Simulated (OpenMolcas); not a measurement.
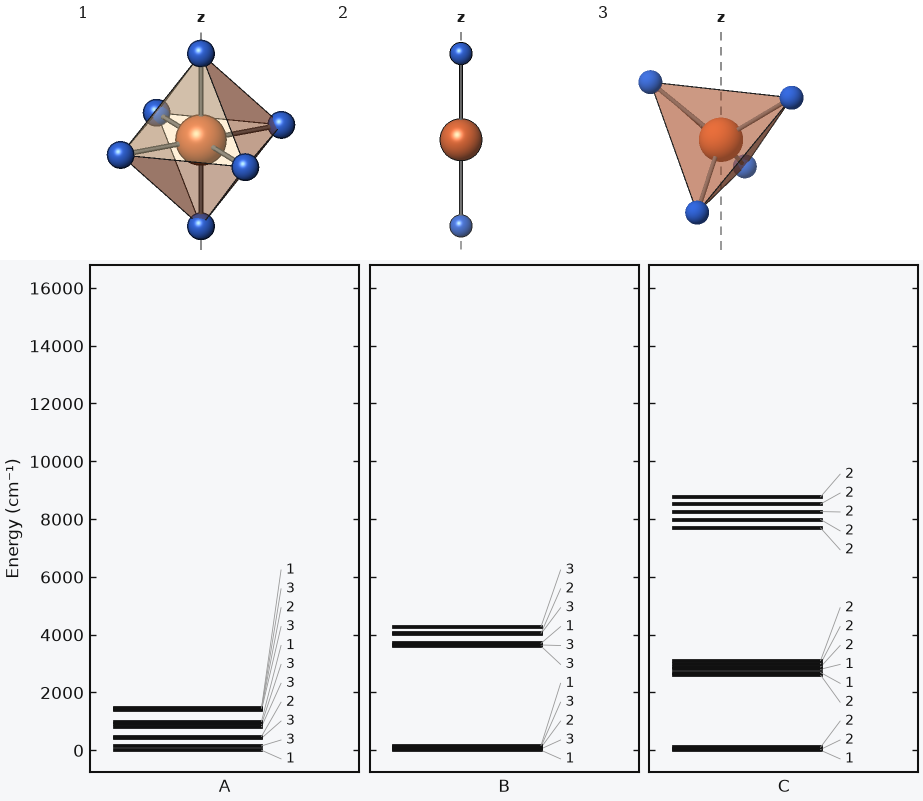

Fe⁴⁺ (3d⁴) among point charges in three arrangements (top) and its lowest levels in each (bottom, numbers are degeneracies). Level of the calculation: state-averaged CASSCF, active space 4 electrons in the shell 3d, basis ANO-RCC-VDZP, DKH2 scalar Hamiltonian, spin-orbit coupling by RASSI with atomic mean-field integrals (OpenMolcas).

(1) 6 point charges of −2 e at 1.78 Å, arranged as: octahedron (Oh)
(2) 2 point charges of −2 e at 2.09 Å, arranged as: linear (D∞h)
(3) 4 point charges of −0.5 e at 2.06 Å, arranged as: tetrahedron (Td)

Question: Match the level schemes to the arrangements.

Answer: A is (3). The ground level is A₁, non-degenerate, 100 % from states of spin multiplicity 5. The next level lies at 149 cm⁻¹ (T₁). B is (1). The ground level is A₁, non-degenerate, 100 % from states of spin multiplicity 5. The next level lies at 45 cm⁻¹ (T₁). C is (2). The ground level is non-degenerate, 100 % from states of spin multiplicity 5. The next level lies at 25 cm⁻¹.

Note: point charges lack covalency, field too small at true ligand charges; small active space favours high spin, ground spin may be wrong.

Run times: 3 timed runs behind this took 22 to 28 s of wall time each, on one thread (processor not recorded). Launch command: `OMP_NUM_THREADS=1 MOLCAS_MEM=1689 MOLCAS_PROJECT=a pymolcas a.inp > a.log`.
